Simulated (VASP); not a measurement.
# Zone-centre vibrations of Te

Tellurium (Te) in the trigonal space group P3₁21, with a = 4.314 Å and c = 5.959 Å. The modes were computed with PBEsol in VASP (8 × 8 × 6 k-points), at the computed lattice constants. Each line is drawn with a width of 4 cm⁻¹, chosen for the plot; the lines are those of transverse modes, and the longitudinal ones of polar modes lie higher.

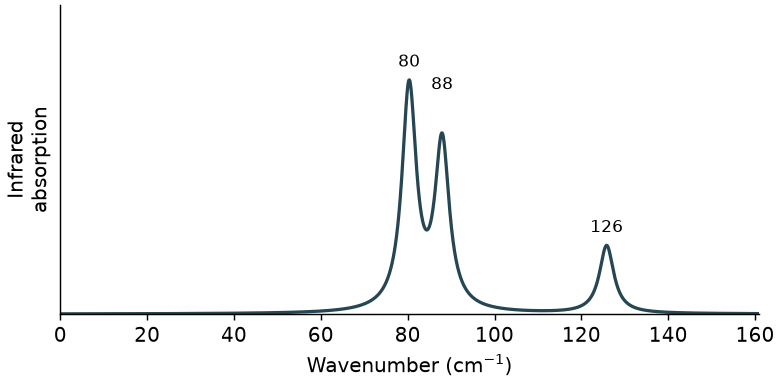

The primitive cell has three atoms, so there are 6 optical modes at the zone centre; they fall on four frequencies. In the infrared spectrum the mode at 80.3 cm⁻¹ is the strongest.

```
frequency (cm⁻¹)  modes  infrared (strongest = 100)
            80.3      2                         100
            87.9      1                          75
            97.0      1                           0
           125.8      2                          30
```

Its chains are held together partly by dispersion forces, which PBEsol leaves out, so the cell and its soft modes are uncertain.

The run (VASP, DFPT phonons and dielectric response, PBEsol, Te, 3 atoms, k-mesh 8×8×6, cutoff 450 eV) took 16 min on 2 MPI ranks of Intel Xeon Platinum 8259CL at 2.50GHz (Skylake/Cascade Lake), shared host.
